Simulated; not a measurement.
# Cubic BN: why a crystal expands when it is heated

BN (space group F4̄3m, No. 216). Phonons at six volumes (LDA) give the vibrational free energy that is added to the static energy. Triangles mark the minima; the curves are shifted so that they don't overlap.

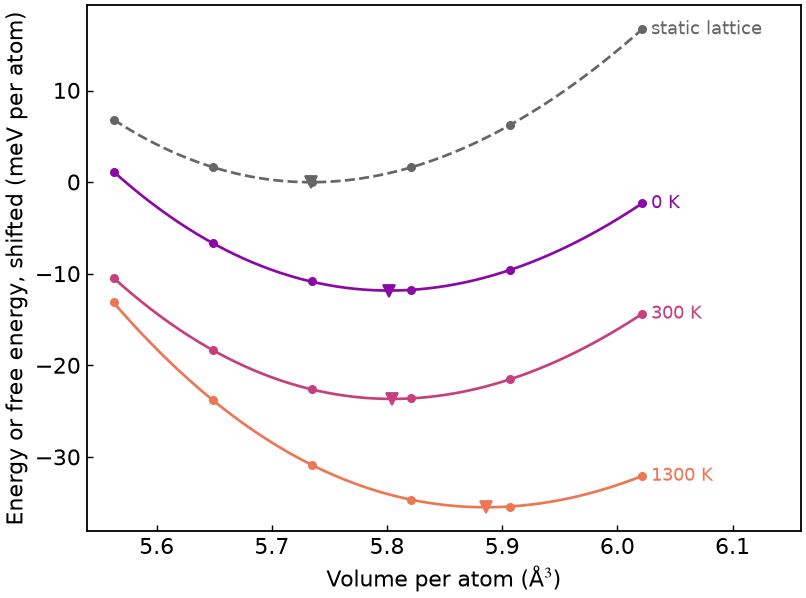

Zero-point vibrations alone move the best volume from 5.73 to 5.80 Å³ per atom, by 1.18 %. At 1300 K the minimum lies at 5.89 Å³, 1.4 % above that at 0 K. Where phonons soften on expansion, a larger volume gains entropy, and with temperature that outweighs the elastic cost.

Unless a measurement is named, the values are calculated.

Measured cost: 28 s on 8 threads of Arm Neoverse N1, shared host (DFPT phonons, LDA, BN, 2 atoms, k-mesh 12×12×12, cutoff 420 eV, q-mesh 4×4×4).
